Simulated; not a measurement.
**CH₅ClGeSe: one molecule under many settings**

Aim: run CH₅ClGeSe under a spread of inputs, and see what each costs and gives.

The runs use an electronic-structure code, Gaussian basis; the settings change from run to run.

### 1 The molecule

An earlier PBE0-D4 in a triple-zeta def2 set relaxation fixed the geometry.

SMILES `C[Se][GeH2][Cl]`, 9 atoms, charge 0, spin multiplicity 1.

Atoms are counted from 1 here; the program's logs count them from 0.

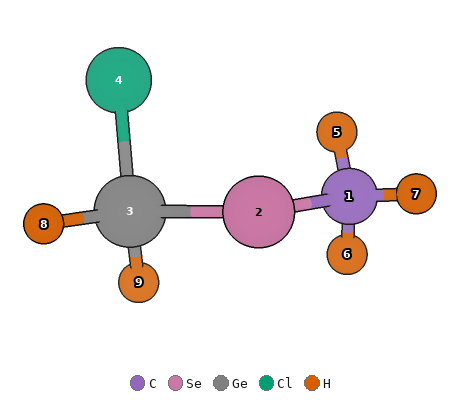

The geometry (carbon purple, selenium pink, germanium grey, chlorine teal, hydrogen orange); atoms are numbered from 1 in the order of the file.

### 2 B97M-V/def2-TZVP

This run has density fitting with def2-universal-jkfit.

Input file in.yaml:

```yaml
crystal:
  periodic: [false, false, false]
  atoms:
    - {symbol: C, position_ang: [-0.854360, 1.233367, 0.595431]}
    - {symbol: Se, position_ang: [0.460195, 1.165408, -0.852184]}
    - {symbol: Ge, position_ang: [0.807761, -1.132382, -0.768241]}
    - {symbol: Cl, position_ang: [1.631772, -1.687038, 1.155232]}
    - {symbol: H, position_ang: [-0.407900, 0.866590, 1.517137]}
    - {symbol: H, position_ang: [-1.737980, 0.654533, 0.334413]}
    - {symbol: H, position_ang: [-1.124212, 2.281738, 0.710037]}
    - {symbol: H, position_ang: [1.827218, -1.521244, -1.843340]}
    - {symbol: H, position_ang: [-0.513993, -1.907373, -0.865485]}
basis:
  gaussian: {orbitals: def2-TZVP, fitting: {mean_field: def2-universal-jkfit}}
hamiltonian: {xc: {name: B97M-V}}
output: {forces: true}
```

On the command line:

```bash
> dft run in.yaml --threads 4 --pin off --events-out ev --progress --plain --max-ram 10444MiB
```

Output, shortened:

```text
Functional definition: B97M-V
  name "B97M-V"
  cite "Mardirossian & Head-Gordon, J. Chem. Phys. 142, 074111 (2015) doi:10.1063/1.4907719"
  cite "Becke, J. Chem. Phys. 107, 8554 (1997) doi:10.1063/1.475007"
  cite "Vydrov & Van Voorhis, J. Chem. Phys. 133, 244103 (2010) doi:10.1063/1.3521275"
  # Of w^i u^j: cxij and so on, Table III.
[...]
  gx(w, u) = cx00 + cx01*u + cx02*u^2 + (cx10 + cx11*u)*w
  gss(w, u) = css00 + css02*u^2 + css10*w + (css32*w^3 + css42*w^4)*u^2
  gos(w, u) = cos00 + cos01*u + cos03*u^3 + cos10*w + cos32*w^3*u^2
[...]
      + integral(e_c_pw_mod_opposite_spin*gos(b97_w_opposite, b97_u_opposite)) + vv10(b, c)
825 factors; integrals over basis functions are off by at most 6.1e-1 eV
[...]
mean field -135486.10046339 eV, -4979.0223562521 hartree, gradient 3.8e-5 eV, S^2 0.000000; 0 other end points of the search recorded, 0 dependent functions left out
[...]
reference -135486.10052119 eV, -4979.0223583765 hartree; 47, 47 occupied and 147, 147 virtual orbitals, 825 factors
Total energy: -135486.10052119 eV, -4979.0223583765 hartree
Atom 0 at    -0.854360     1.233367     0.595431 Å, force    -0.062351     0.028168     0.074895 eV/Å
Atom 1 at     0.460195     1.165408    -0.852184 Å, force    -0.005822     0.000860    -0.000569 eV/Å
Atom 2 at     0.807761    -1.132382    -0.768241 Å, force     0.022624     0.029935     0.016863 eV/Å
Atom 3 at     1.631772    -1.687038     1.155232 Å, force    -0.008617    -0.000041     0.001921 eV/Å
Atom 4 at    -0.407900     0.866590     1.517137 Å, force    -0.094614     0.060279    -0.141969 eV/Å
Atom 5 at    -1.737980     0.654533     0.334413 Å, force     0.136327     0.097886     0.063683 eV/Å
Atom 6 at    -1.124212     2.281738     0.710037 Å, force     0.028935    -0.191431     0.000517 eV/Å
Atom 7 at     1.827218    -1.521244    -1.843340 Å, force    -0.011406    -0.012219    -0.007915 eV/Å
Atom 8 at    -0.513993    -1.907373    -0.865485 Å, force    -0.005075    -0.013437    -0.007425 eV/Å
Dipole moment:    -0.328148     0.102862    -0.111098 e Å
```

Wall time 3.9 s (4 threads of INTEL XEON PLATINUM 8581C at 2.10GHz, shared host).

Largest force 0.194 eV/Å, dipole 1.74 D.

### 3 PBE/STO-3G

This run has charge +1, multiplicity 2, D3(BJ) dispersion, high accuracy.

in.yaml: that of step 2 with these lines changed.

```diff
@@ -13,4 +13,7 @@
 basis:
-  gaussian: {orbitals: def2-TZVP, fitting: {mean_field: def2-universal-jkfit}}
-hamiltonian: {xc: {name: B97M-V}}
+  gaussian: {orbitals: STO-3G}
+total_charge: 1
+magnetization: {spin_polarized: true, initial_magnetization: 1}
+hamiltonian: {xc: {name: PBE}, dispersion: d3bj}
+accuracy: high
 output: {forces: true}
```

Launched as before.

Output, shortened:

```text
Functional definition: PBE
  name "PBE"
  cite "Perdew, Burke & Ernzerhof, Phys. Rev. Lett. 77, 3865 (1996) doi:10.1103/PhysRevLett.77.3865"
  parent pbe
[...]
912 factors; integrals over basis functions are off by at most 5.9e-9 eV
[...]
mean field -133948.70545184 eV, -4922.5241316614 hartree, gradient 6.6e-8 eV, S^2 0.751250; 8 other end points of the search recorded, 0 dependent functions left out
[...]
reference -133948.70545437 eV, -4922.5241317547 hartree; 47, 46 occupied and 8, 9 virtual orbitals, 912 factors
Total energy: -133948.94525010 eV, -4922.5329440852 hartree
Atom 0 at    -0.854360     1.233367     0.595431 Å, force     0.369701     0.558508    -0.305395 eV/Å
Atom 1 at     0.460195     1.165408    -0.852184 Å, force    -0.066332    -0.024261    -0.212677 eV/Å
Atom 2 at     0.807761    -1.132382    -0.768241 Å, force     0.145675    -1.953864    -1.067047 eV/Å
Atom 3 at     1.631772    -1.687038     1.155232 Å, force    -0.231739     0.142615    -0.226232 eV/Å
Atom 4 at    -0.407900     0.866590     1.517137 Å, force     0.333951    -0.355613     0.728827 eV/Å
Atom 5 at    -1.737980     0.654533     0.334413 Å, force    -0.632956    -0.515426    -0.246165 eV/Å
Atom 6 at    -1.124212     2.281738     0.710037 Å, force    -0.254359     0.662608     0.167311 eV/Å
Atom 7 at     1.827218    -1.521244    -1.843340 Å, force    -1.061616     0.491161     1.059788 eV/Å
Atom 8 at    -0.513993    -1.907373    -0.865485 Å, force     1.397676     0.994271     0.101590 eV/Å
Dipole moment:    -0.520721     0.289455    -0.267441 e Å
```

It took 3.4 s on 4 threads of INTEL XEON PLATINUM 8581C at 2.10GHz, shared host.

Largest force 2.231 eV/Å, ⟨S²⟩ 0.751.

### 4 r2SCAN/aug-pcseg-2

Set apart from the defaults: charge -1, multiplicity 2, atoms shaken by 0.08 Å.

Input file in.yaml:

```yaml
crystal:
  periodic: [false, false, false]
  atoms:
    - {symbol: C, position_ang: [-0.872917, 1.286151, 0.571061]}
    - {symbol: Se, position_ang: [0.376209, 1.299166, -0.765262]}
    - {symbol: Ge, position_ang: [0.707428, -1.145677, -0.638098]}
    - {symbol: Cl, position_ang: [1.504928, -1.762920, 1.049909]}
    - {symbol: H, position_ang: [-0.481629, 0.813255, 1.561179]}
    - {symbol: H, position_ang: [-1.791131, 0.531383, 0.299409]}
    - {symbol: H, position_ang: [-1.137977, 2.410416, 0.532281]}
    - {symbol: H, position_ang: [1.798499, -1.481948, -1.960980]}
    - {symbol: H, position_ang: [-0.514864, -2.033280, -0.863163]}
basis:
  gaussian: {orbitals: aug-pcseg-2}
total_charge: -1
magnetization: {spin_polarized: true, initial_magnetization: 1}
hamiltonian: {xc: {name: r2SCAN}}
output: {forces: true}
```

The command is unchanged.

Output, shortened:

```text
Functional definition: r2SCAN
  name "r2SCAN"
  cite "Furness, Kaplan, Ning, Perdew & Sun, J. Phys. Chem. Lett. 11, 8208 (2020) doi:10.1021/acs.jpclett.0c02405"
  cite "Furness, Kaplan, Ning, Perdew & Sun, J. Phys. Chem. Lett. 11, 9248 (2020) doi:10.1021/acs.jpclett.0c03077"
  parent r2scan
[...]
1700 factors; their error is unknown
[...]
mean field -135510.34327958 eV, -4979.9132633148 hartree, gradient 1.0e-5 eV, S^2 0.752676; 10 other end points of the search recorded, 0 dependent functions left out
[...]
reference -135510.34335114 eV, -4979.9132659446 hartree; 48, 47 occupied and 281, 282 virtual orbitals, 1700 factors
Total energy: -135510.34335114 eV, -4979.9132659446 hartree
Atom 0 at    -0.872917     1.286151     0.571061 Å, force    -3.313923    -1.283767     2.193492 eV/Å
Atom 1 at     0.376209     1.299166    -0.765262 Å, force     2.367414     0.149766    -2.481394 eV/Å
Atom 2 at     0.707428    -1.145677    -0.638098 Å, force    -0.728675     1.779937    -5.993589 eV/Å
Atom 3 at     1.504928    -1.762920     1.049909 Å, force     2.434445    -1.898377     4.800648 eV/Å
Atom 4 at    -0.481629     0.813255     1.561179 Å, force    -0.562714     1.440371    -1.335056 eV/Å
Atom 5 at    -1.791131     0.531383     0.299409 Å, force     1.705970     2.111260     0.521325 eV/Å
Atom 6 at    -1.137977     2.410416     0.532281 Å, force    -0.227265    -1.955798     1.023439 eV/Å
Atom 7 at     1.798499    -1.481948    -1.960980 Å, force    -1.130314     0.230968     1.507982 eV/Å
Atom 8 at    -0.514864    -2.033280    -0.863163 Å, force    -0.544938    -0.574360    -0.236848 eV/Å
Dipole moment:     0.364553    -0.690306     0.343742 e Å
```

Wall time 50 s (4 threads of INTEL XEON PLATINUM 8581C at 2.10GHz, shared host); peak memory 1.9 GiB.

Largest force 6.295 eV/Å, ⟨S²⟩ 0.753.

### 5 wB97X-V/aug-cc-pVDZ

Input file in.yaml:

```yaml
crystal:
  periodic: [false, false, false]
  atoms:
    - {symbol: C, position_ang: [-0.854360, 1.233367, 0.595431]}
    - {symbol: Se, position_ang: [0.460195, 1.165408, -0.852184]}
    - {symbol: Ge, position_ang: [0.807761, -1.132382, -0.768241]}
    - {symbol: Cl, position_ang: [1.631772, -1.687038, 1.155232]}
    - {symbol: H, position_ang: [-0.407900, 0.866590, 1.517137]}
    - {symbol: H, position_ang: [-1.737980, 0.654533, 0.334413]}
    - {symbol: H, position_ang: [-1.124212, 2.281738, 0.710037]}
    - {symbol: H, position_ang: [1.827218, -1.521244, -1.843340]}
    - {symbol: H, position_ang: [-0.513993, -1.907373, -0.865485]}
basis:
  gaussian: {orbitals: aug-cc-pVDZ}
hamiltonian: {xc: {name: wB97X-V}}
output: {forces: true}
```

The command is unchanged.

Output, shortened:

```text
Functional definition: wB97X-V
  name "wB97X-V"
  cite "Mardirossian & Head-Gordon, Phys. Chem. Chem. Phys. 16, 9904 (2014) doi:10.1039/C3CP54374A"
  cite "Becke, J. Chem. Phys. 107, 8554 (1997) doi:10.1063/1.475007"
  cite "Vydrov & Van Voorhis, J. Chem. Phys. 133, 244103 (2010) doi:10.1063/1.3521275"
[...]
      + integral(e_c_pw_opposite_spin*poly(b97_u_opposite, cos0, cos1)) + vv10(b, c)
1740 factors; integrals over basis functions are off by at most 9.7e-4 eV
622 factors; integrals over basis functions are off by at most 2.2e-5 eV
[...]
mean field -135496.25702888 eV, -4979.3956031498 hartree, gradient 5.1e-5 eV, S^2 0.000000; 0 other end points of the search recorded, 0 dependent functions left out
[...]
reference -135496.25702510 eV, -4979.3956030106 hartree; 47, 47 occupied and 120, 120 virtual orbitals, 1740 factors
Total energy: -135496.25702510 eV, -4979.3956030106 hartree
Atom 0 at    -0.854360     1.233367     0.595431 Å, force     0.184384    -0.021884    -0.194953 eV/Å
Atom 1 at     0.460195     1.165408    -0.852184 Å, force     0.067310    -0.029158    -0.056451 eV/Å
Atom 2 at     0.807761    -1.132382    -0.768241 Å, force    -0.115678     0.033424    -0.271100 eV/Å
Atom 3 at     1.631772    -1.687038     1.155232 Å, force     0.092238    -0.044338     0.213412 eV/Å
Atom 4 at    -0.407900     0.866590     1.517137 Å, force     0.098289    -0.084351     0.260985 eV/Å
Atom 5 at    -1.737980     0.654533     0.334413 Å, force    -0.247059    -0.140906    -0.053004 eV/Å
Atom 6 at    -1.124212     2.281738     0.710037 Å, force    -0.096500     0.254488     0.061012 eV/Å
Atom 7 at     1.827218    -1.521244    -1.843340 Å, force    -0.007453     0.005504     0.030797 eV/Å
Atom 8 at    -0.513993    -1.907373    -0.865485 Å, force     0.024469     0.027222     0.009301 eV/Å
Dipole moment:    -0.346911     0.066253    -0.144799 e Å
```

It took 8.5 s on 4 threads of INTEL XEON PLATINUM 8581C at 2.10GHz, shared host; peak memory 0.84 GiB.

Largest force 0.297 eV/Å, dipole 1.83 D.

### 6 B2PLYP/ANO-RCC-VTZP

This run has charge +1, multiplicity 2, finite nuclei.

in.yaml: that of step 5 with these lines changed.

```diff
@@ -13,4 +13,6 @@
 basis:
-  gaussian: {orbitals: aug-cc-pVDZ}
-hamiltonian: {xc: {name: wB97X-V}}
+  gaussian: {orbitals: ANO-RCC-VTZP, nuclear_model: gaussian}
+total_charge: 1
+magnetization: {spin_polarized: true, initial_magnetization: 1}
+hamiltonian: {xc: {name: B2PLYP}}
 output: {forces: true}
```

The command is unchanged.

Output, shortened:

```text
Functional definition: B2PLYP
  name "B2PLYP"
  cite "Grimme, J. Chem. Phys. 124, 034108 (2006) doi:10.1063/1.2148954"
  cite "Becke, Phys. Rev. A 38, 3098 (1988) doi:10.1103/PhysRevA.38.3098"
  cite "Lee, Yang & Parr, Phys. Rev. B 37, 785 (1988) doi:10.1103/PhysRevB.37.785"
[...]
1371 factors; integrals over basis functions are off by at most 1.1e-3 eV
[...]
mean field -136872.41234525 eV, -5029.9683782349 hartree, gradient 7.7e-6 eV, S^2 0.756225; 0 other end points of the search recorded, 0 dependent functions left out
24 core orbitals not correlated: weight in the atoms' cores, before any rotation towards them, 1.000 or more for the frozen orbitals, at most 0.000 for the correlated occupied ones
reference -136872.41254155 eV, -5029.9683854486 hartree; 23, 22 occupied and 173, 174 virtual orbitals, 1371 factors
second order -34.35700188 eV of doubles, -0.00000000 eV of singles
[...]
Total energy: -136881.68893206 eV, -5030.3092865120 hartree
Relativity: scalar
Atom 0 at    -0.854360     1.233367     0.595431 Å, force    -0.167593     0.628163     0.125367 eV/Å
Atom 1 at     0.460195     1.165408    -0.852184 Å, force    -0.477044     1.113068     0.382255 eV/Å
Atom 2 at     0.807761    -1.132382    -0.768241 Å, force     0.593014    -2.840150     0.032954 eV/Å
Atom 3 at     1.631772    -1.687038     1.155232 Å, force    -0.203274     0.524473    -0.399490 eV/Å
Atom 4 at    -0.407900     0.866590     1.517137 Å, force     0.153924    -0.156934    -0.107758 eV/Å
Atom 5 at    -1.737980     0.654533     0.334413 Å, force     0.136356    -0.150930    -0.156603 eV/Å
Atom 6 at    -1.124212     2.281738     0.710037 Å, force     0.070225    -0.091919    -0.063992 eV/Å
Atom 7 at     1.827218    -1.521244    -1.843340 Å, force    -0.253782     0.396781     0.234717 eV/Å
Atom 8 at    -0.513993    -1.907373    -0.865485 Å, force     0.148174     0.577449    -0.047450 eV/Å
Dipole moment:    -0.590761     0.646671    -0.238379 e Å
```

Run time: 35 s. Hardware: 4 threads of INTEL XEON PLATINUM 8581C at 2.10GHz, shared host; peak memory 1.3 GiB.

Largest force 2.902 eV/Å, ⟨S²⟩ 0.756.

(Continued in part 2 of 2.)

Hardware used for the timed runs behind this: 4 threads of Intel Xeon Platinum 8581C. The machines were shared, and the program was a development build.
